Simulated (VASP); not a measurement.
## K$_{3}$Eu: 5 runs along one coordinate

System: K$_{3}$Eu (4 atoms in the cell).
Method: Kohn-Sham DFT of a periodic cell, PBE, VASP PAW PBE potentials, recommended, spin-polarised (VASP 6.6.1).

The 5 runs differ only in the geometry, by an even scaling of the cell at fixed fractional positions. The structure derives from a Materials Project entry.

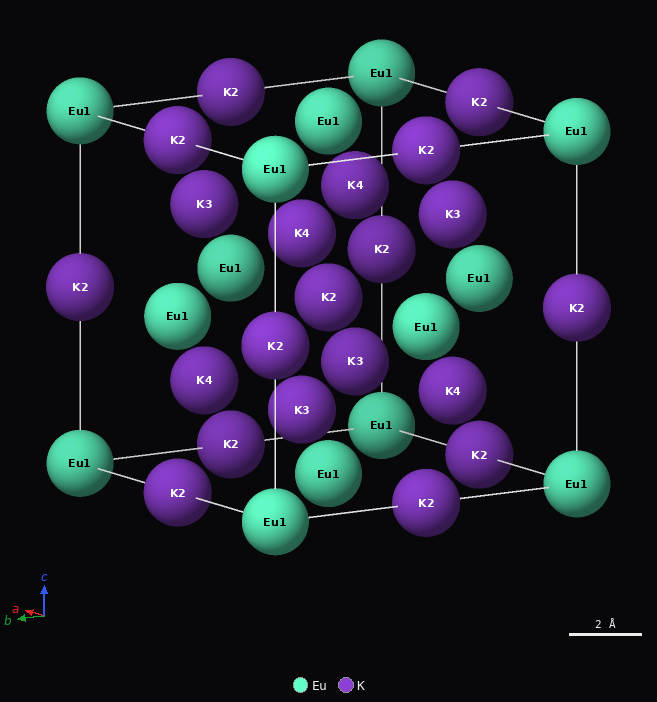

Figure 1. The structure of run 3 (spheres-only view of the cell 4 times as large as that of the calculation, set on its symmetry axes, seen at an oblique angle; atoms are numbered from 1 in the order of the input).

## INCAR of run 3
```
SYSTEM = K3Eu
  ALGO = Normal
  EDIFF = 1E-7
  ENCUT = 520
  GGA = PE
  ISIF = 2
  ISMEAR = -1
  ISPIN = 2
  LASPH = .True.
  LCHARG = .False.
  LMAXMIX = 6
  LORBIT = 11
  LREAL = .False.
  LWAVE = .False.
  MAGMOM = 7 0 0 0
  NBANDS = 34
  NELM = 100
  PREC = Accurate
  SIGMA = 0.05
```

## KPOINTS of run 3
```
k-points
0
Gamma
  5 5 5
  0 0 0
```

## POSCAR of run 3
```
K3Eu
1.0
    0.0000000000      5.0577897085      5.0577897085
    5.0577897085      0.0000000000      5.0577897085
    5.0577897085      5.0577897085      0.0000000000
Eu K
1 3
Direct
    0.0000000000      0.0000000000      0.0000000000
    0.5000000000      0.5000000000      0.5000000000
    0.7500000000      0.7500000000      0.7500000000
    0.2500000000      0.2500000000      0.2500000000
```

Command:
```bash
cat potpaw_PBE.64/Eu/POTCAR potpaw_PBE.64/K_sv/POTCAR > POTCAR
mpirun -np 1 vasp_std > vasp.out
```

Lattice vectors (Å) and fractional positions of run 3:
```
   0.000000    5.057790    5.057790
   5.057790    0.000000    5.057790
   5.057790    5.057790    0.000000
Eu  0.000000  0.000000  0.000000
K   0.500000  0.500000  0.500000
K   0.750000  0.750000  0.750000
K   0.250000  0.250000  0.250000
```

Run 2 has the same physical settings and fractional positions; its lattice vectors (Å) are:
```
   0.000000    5.023146    5.023146
   5.023146    0.000000    5.023146
   5.023146    5.023146    0.000000
```

## Results, with one run withheld

```csv
run,volume per atom (Å³),"free energy per atom, from the lowest run given (meV)",pressure (GPa)
1,62.052,6.00,0.39
2,63.372,?,?
3,64.692,1.12,0.14
4,66.013,0.14,0.03
5,67.333,0.00,−0.06
```

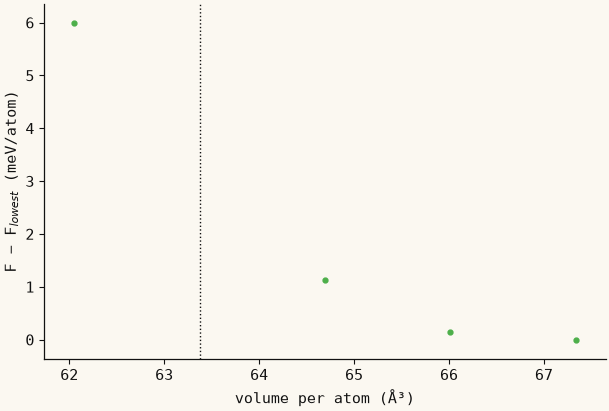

Figure 2. Free energy per atom of the runs given; the dotted line marks run 2.

What should run 2 give?

A quadratic polynomial in V^(−2/3) (the Birch–Murnaghan form), fitted to the 4 runs given, misses them by under 0.01 meV per atom. With x = V^(−2/3) − 0.06187 Å⁻², it reads F = 0.8306 + 1474.5 x + 6.2238e+05 x² (meV per atom). At run 2 it gives 3.04 meV per atom, and the run itself gives 3.05. The slope of the fit gives a pressure −dF/dV of 0.29 GPa there, and the run prints 0.25 GPa. The fit has its minimum at 66.892 Å³ per atom, where V d²F/dV² gives 4.88 GPa: the bulk modulus at this level, since symmetry fixes the shape and the positions.

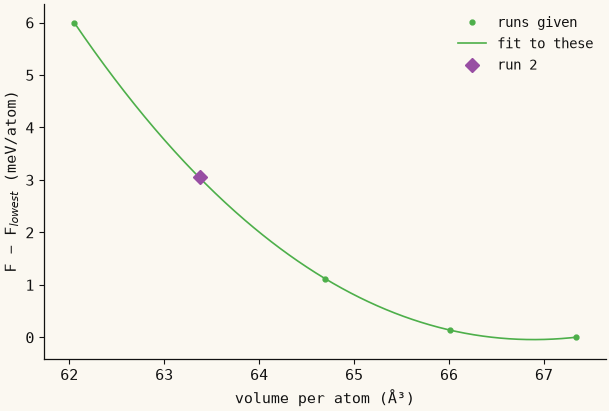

Figure 3. The fit and the withheld run.

## OSZICAR and lines of OUTCAR (run 2)
```
N       E                     dE             d eps       ncg     rms          rms(c)
DAV:   1     0.421329744617E+03    0.42133E+03   -0.16499E+04  1756   0.281E+03
DAV:   2     0.657015875790E+02   -0.35563E+03   -0.32641E+03  2000   0.531E+02
DAV:   3    -0.275272127510E+01   -0.68454E+02   -0.66931E+02  2014   0.162E+02
DAV:   4    -0.109801637262E+02   -0.82274E+01   -0.81764E+01  2468   0.439E+01
DAV:   5    -0.116794788685E+02   -0.69932E+00   -0.69808E+00  2304   0.141E+01    0.274E+01
DAV:   6    -0.146589225342E+02   -0.29794E+01   -0.10966E+01  2200   0.200E+01    0.246E+01
DAV:   7    -0.139490768227E+02    0.70985E+00   -0.59407E+00  2376   0.189E+01    0.657E+00
[...]
DAV:  18    -0.137934970890E+02    0.10426E-02   -0.21952E-03  2182   0.552E-01    0.266E+00
DAV:  19    -0.137930887517E+02    0.40834E-03   -0.13007E-03  2260   0.342E-01    0.138E+00
DAV:  20    -0.137930061772E+02    0.82575E-04   -0.10024E-03  2392   0.352E-01    0.139E-01
DAV:  21    -0.137930236676E+02   -0.17490E-04   -0.25560E-04  2080   0.530E-02    0.113E-01
DAV:  22    -0.137930174420E+02    0.62256E-05   -0.59599E-05  2048   0.100E-01    0.152E-01
DAV:  23    -0.137930185131E+02   -0.10711E-05   -0.82987E-06  1908   0.102E-02    0.100E-01
DAV:  24    -0.137930185763E+02   -0.63223E-07   -0.13030E-06  1908   0.104E-02    0.682E-02
DAV:  25    -0.137930186949E+02   -0.11859E-06   -0.43135E-07  1656   0.632E-03    0.399E-02
DAV:  26    -0.137930185992E+02    0.95692E-07   -0.13222E-07  1206   0.605E-03
   1 F= -.13793019E+02 E0= -.13778955E+02  d E =-.281267E-01  mag=     7.6469
[... from OUTCAR:]
  free energy    TOTEN  =       -13.79301860 eV
  energy without entropy =      -13.76489194  energy(sigma->0) =      -13.77895527
 E-fermi :   0.3189     XC(G=0):  -6.3624     alpha+bet : -4.2742
  free  energy   TOTEN  =       -13.7930185992 eV
  energy  without entropy=      -13.7648919356  energy(sigma->0) =      -13.77895527
```

Wall times with 4 atoms in the input: PBE equation of state (4 runs), 6.4 to 13 min each; PBE single point, 13 min. They ran on one MPI rank of Intel Xeon Platinum 8375C (Ice Lake). This isn't a like-for-like benchmark. The hosts were shared with other jobs.
